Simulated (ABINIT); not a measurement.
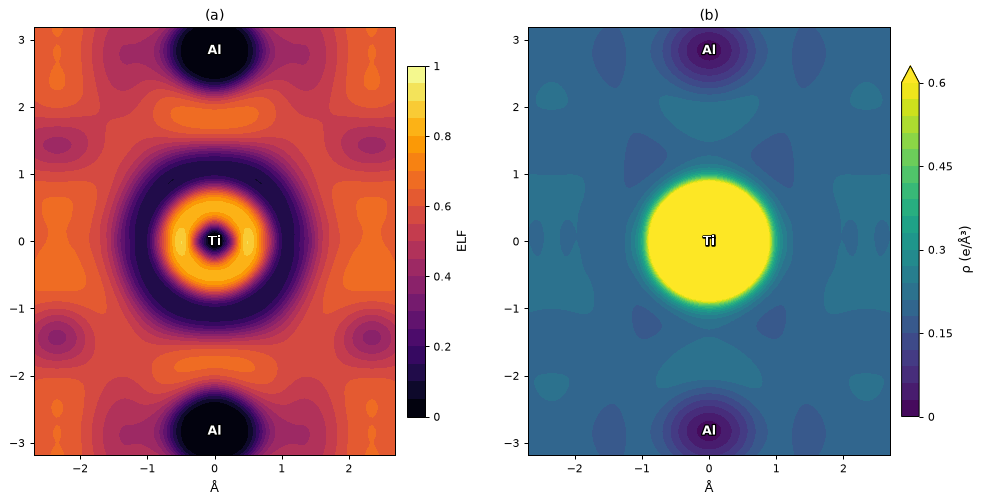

The picture shows: TiAl3. (a) ELF; (b) valence pseudo-density on the (101̄) plane of the conventional cell.

Space group Pmm2; a structure from a database of computed crystals, not necessarily the ambient phase; computed pressure about −3 GPa in this cell.

All numbers below come from ABINIT, Kohn-Sham DFT of a periodic cell, PBEsol, PseudoDojo NC SR PBEsol v0.4.1 standard.

The density is the valence pseudo-density of a pseudopotential calculation; it isn't the true density close to the nuclei.

Read the bonding off the picture.

Atoms in the plane: Ti and Al.
Atoms just off the plane (Al, 0.8 Å away) can leave unmarked features too.
Ti–Al (2.84 Å): ρ is about 0.21 e/Å³ halfway; the ELF is about 0.40 at the midpoint.
Between the atoms the lowest density in this plane is 0.17 e/Å³.
The features right at Ti lie inside the core regions, where the map follows smoothed inner orbitals and isn't to be read closely.

The PBEsol band structure behind this (4 atoms in its input) took 1.9 min on 4 MPI ranks of Intel Xeon Platinum 8488C (Sapphire Rapids). Launch command: `mpirun --bind-to none -np 4 abinit run.abi > log 2>&1`. The host was shared, so the time is rough.
